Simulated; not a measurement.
# GeHO (quartet): wave-function methods side by side at angle O2–Ge1–H3 = 86.7°, cc-pVDZ, part 2 of 2

Gaussian basis; cc-pVDZ, core rule «outside noble gas», up to 15 orbitals frozen.

## 12. CASSCF and NEVPT4(SD), 11 electrons in 9 orbitals

The input, in.yaml:

```yaml
crystal:
  periodic: [false, false, false]
  atoms:
    - {symbol: Ge, position_ang: [0.000000, -0.117904, 0.310950]}
    - {symbol: O, position_ang: [0.000000, 0.447398, -1.455906]}
    - {symbol: H, position_ang: [0.000000, 1.395347, 0.700668]}
basis:
  gaussian: {orbitals: cc-pVDZ}
magnetization: {spin_polarized: false, initial_magnetization: 3}
correlation: {method: fic_nevpt4_sd, electrons: outside_noble_gas, active_space: {window: {electrons: 11, orbitals: 9}, shells: [{species: Ge, l: s, shell: 4}, {species: Ge, l: p, shell: 4}, {species: H, l: s, shell: 1}, {species: O, l: s, shell: 2}, {species: O, l: p, shell: 2}]}}
```

Run with:

```bash
> dft run in.yaml --threads 1 --pin off --events-out ev --progress --plain --max-ram 2393MiB
```

The program printed, cut to the lines that bear on the results:

```text
Functional definition: HF
  name "HF"
  cite "Fock, Z. Phys. 61, 126 (1930) doi:10.1007/BF01340294"
  parent pbe
[...]
869 factors; integrals over basis functions are off by at most 2.3e-7 eV
[...]
mean field -58522.14932721 eV, -2150.6493200376 hartree, gradient 2.9e-6 eV, S^2 3.750000; 9 other end points of the search recorded, 0 dependent functions left out
reference -58522.14932721 eV, -2150.6493200376 hartree; 22, 19 occupied and 24, 27 virtual orbitals, 869 factors
state -58523.50822383 eV, -2150.6992585671 hartree
state -58523.50822383 eV, -2150.6992585671 hartree; corrected -58528.61583668 eV, -2150.8869598774 hartree
Total energy: -58528.61583668 eV, -2150.8869598774 hartree
Checks for a lower state left out: starts, orbital_swaps
```

Run time: 6 s. Hardware: 1 thread of Arm Neoverse V1, shared host; peak memory 0.34 GiB.

From the report: 2,324 determinants; active occupations 2.00, 1.99, 1.98, 1.95, 1.01, 1.01, 1.00, 0.04, 0.03.

## 13. CASSCF and NEVPT2, 11 electrons in 9 orbitals

The input, in.yaml:

```yaml
crystal:
  periodic: [false, false, false]
  atoms:
    - {symbol: Ge, position_ang: [0.000000, -0.117904, 0.310950]}
    - {symbol: O, position_ang: [0.000000, 0.447398, -1.455906]}
    - {symbol: H, position_ang: [0.000000, 1.395347, 0.700668]}
basis:
  gaussian: {orbitals: cc-pVDZ}
magnetization: {spin_polarized: false, initial_magnetization: 3}
correlation: {method: sc_nevpt2, electrons: outside_noble_gas, active_space: {window: {electrons: 11, orbitals: 9}, shells: [{species: Ge, l: s, shell: 4}, {species: Ge, l: p, shell: 4}, {species: H, l: s, shell: 1}, {species: O, l: s, shell: 2}, {species: O, l: p, shell: 2}]}}
```

The command is unchanged.

The program printed, cut to the lines that bear on the results:

```text
Functional definition: HF
  name "HF"
  cite "Fock, Z. Phys. 61, 126 (1930) doi:10.1007/BF01340294"
  parent pbe
[...]
869 factors; integrals over basis functions are off by at most 2.3e-7 eV
[...]
mean field -58522.14932721 eV, -2150.6493200376 hartree, gradient 2.9e-6 eV, S^2 3.750000; 9 other end points of the search recorded, 0 dependent functions left out
reference -58522.14932721 eV, -2150.6493200376 hartree; 22, 19 occupied and 24, 27 virtual orbitals, 869 factors
state -58523.50822383 eV, -2150.6992585671 hartree
state -58523.50822383 eV, -2150.6992585671 hartree; corrected -58527.76066073 eV, -2150.8555327410 hartree
Total energy: -58527.76066073 eV, -2150.8555327410 hartree
Checks for a lower state left out: starts, orbital_swaps
```

It took 4.8 s on 1 thread of Arm Neoverse V1, shared host.

From the report: 2,324 determinants; active occupations 2.00, 1.99, 1.98, 1.95, 1.01, 1.01, 1.00, 0.04, 0.03.

## 14. Natural occupations

Natural occupations of the CASSCF valence state about the gap (report; correlated orbitals 3 to 9): 1.976, 1.955, 1.007, 1.007, 1.001, 0.036, 0.027. The count of effectively unpaired electrons, Σ n²(2 − n)², is 3.02; a single determinant of this spin has 3.

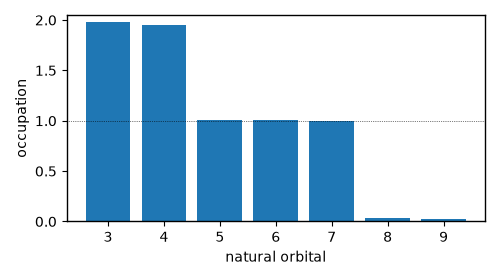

Natural occupations of the CASSCF valence state.

## 15. The ladder

The yardstick is UCCSDT(Q), where the cluster series has nearly closed. Rows without a time come out of other runs: HF, MP2 and CCSD of CCSD(T), CCSDT of CCSDT(Q), CASSCF and MRCISD of the multireference runs. The times of RCCSD(T), UCCSD(T) include forces.

Differences are taken before rounding.

```
            method  energy from the lowest RHF (meV)  from UCCSDT(Q) (meV)   time
               RHF                               0.0               +6589.1       
               UHF                            -197.3               +6391.7       
              RMP2                           -5650.3                +938.8       
              UMP2                           -5664.3                +924.8       
             RCCSD                           -6375.3                +213.7       
             UCCSD                           -6391.0                +198.1       
          RCCSD(T)                           -6530.8                 +58.3   12 s
          UCCSD(T)                           -6541.8                 +47.3   13 s
           BCCD(T)                           -6530.2                 +58.9  8.5 s
            RCCSDT                           -6561.5                 +27.6       
            UCCSDT                           -6572.9                 +16.2       
         RCCSDT(Q)                           -6574.9                 +14.2   26 s
         UCCSDT(Q)                           -6589.1                     0   29 s
       CASSCF pair                            -642.6               +5946.5       
       NEVPT2 pair                           -5674.9                +914.2  3.7 s
       MRCISD pair                           -6066.3                +522.7       
     MRCISD+Q pair                           -6501.0                 +88.1  4.2 s
    CASSCF valence                           -1359.1               +5229.9       
    NEVPT2 valence                           -5611.6                +977.5  4.8 s
NEVPT4(SD) valence                           -6466.7                +122.3    6 s
    MRCISD valence                           -6235.5                +353.6       
  MRCISD+Q valence                           -6535.9                 +53.1  6.5 s
```

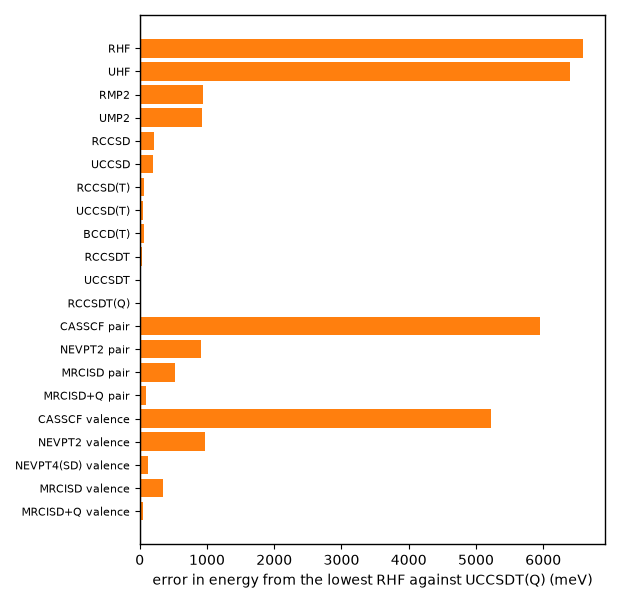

How far each level lands from UCCSDT(Q).

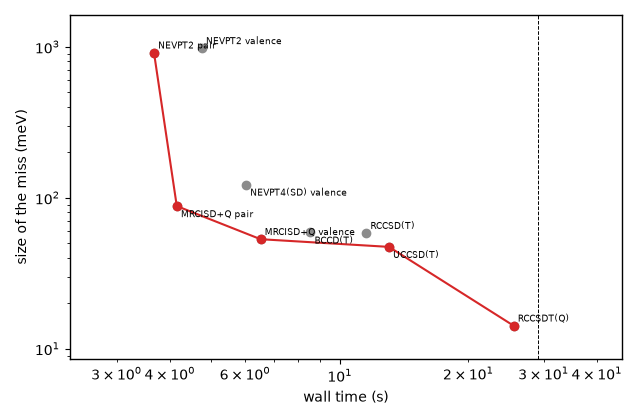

Accuracy for the time spent; red marks the levels that beat every quicker one drawn (of those quicker than the yardstick), and the dashed line is the time of UCCSDT(Q). Times are from a shared host.

Not comparable, so not listed: CISD (they don't share determinant, frozen orbitals or solution with the rows shown, or repeat one).

## 16. Outcome

What follows sums up all 2 parts.

```
                         quantity                      value
   UCCSDT(Q) below the RHF energy                 -6.5891 eV
              RMP2 from UCCSDT(Q)                 +938.8 meV
              UMP2 from UCCSDT(Q)                 +924.8 meV
             RCCSD from UCCSDT(Q)                 +213.7 meV
          RCCSD(T) from UCCSDT(Q)                  +58.3 meV
          UCCSD(T) from UCCSDT(Q)                  +47.3 meV
         RCCSDT(Q) from UCCSDT(Q)                  +14.2 meV
       NEVPT2 pair from UCCSDT(Q)                 +914.2 meV
     MRCISD+Q pair from UCCSDT(Q)                  +88.1 meV
    NEVPT2 valence from UCCSDT(Q)                 +977.5 meV
levels within 1 kcal/mol (43 meV)  RCCSDT, UCCSDT, RCCSDT(Q)
                    T1 diagnostic                      0.036
   effectively unpaired electrons                       3.02
```

What this shows: RCCSD(T) lands +58.3 meV from the yardstick (0.9 % of the correlation energy). One determinant dominates. Of the multireference levels listed MRCISD+Q valence comes nearest in total energy (+53.1 meV), which doesn't show that its space is the better one. These misses are within one basis, not against nature; the frozen cores of restricted and unrestricted runs differ, which can shift their rows.

RCCSDT(Q) reaches 14.2 meV from the reference in 26 s, where UCCSDT(Q) took 29 s; the quickest level in the cost chart, NEVPT2 pair, takes 3.7 s and misses by 914.2 meV.
